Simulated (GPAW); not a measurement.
# The Se K absorption edge of SnSe₂ beside the emission into the same level

SnSe₂ in the trigonal space group P3̄m1, with a = 3.811 Å and c = 6.136 Å. The absorbing Se atom has three Sn at 2.68 Å as nearest neighbours. GPAW gave the spectrum, with LDA and dipole transitions into the empty bands. The core level stays filled, so the final states are those of the ground state. The lines are broadened by a Gaussian of 2.33 eV full width that widens to 3.5 eV at 25 eV.

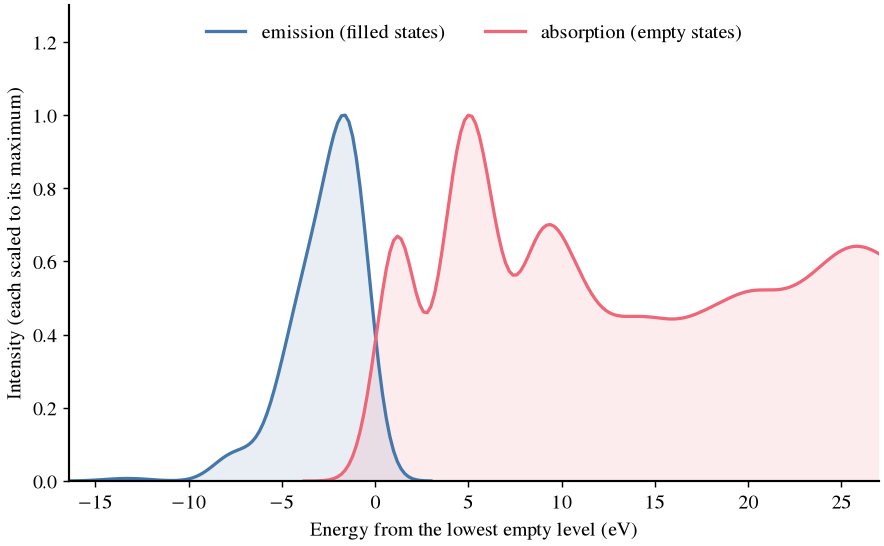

The emission is strongest 1.7 eV below the lowest empty level, the absorption 5.1 eV above it. Between them lies the band gap, 0.7 eV on the mesh used (too small, as usual with LDA). Both parts show the p character at the Se atom: emission that of the filled bands, absorption that of the empty ones. Such bands belong to the neighbours as well. The missing core hole would change the absorption, in the first few eV most of all.

Unless a measurement is named, the values are calculated.

Measured cost of the runs behind these results (GPAW, LDA, SnSe2, 3 atoms, k-mesh 8×8×4, cutoff 430 eV), all on 4 MPI ranks of Intel Xeon Platinum 8559C (Emerald Rapids), shared host:

| run | spectrum's k-mesh | empty bands | wall time |
| --- | --- | --- | --- |
| SCF | – | – | 9.2 s |
| core-level spectrum | 6×6×3 | 49 | 13 s |
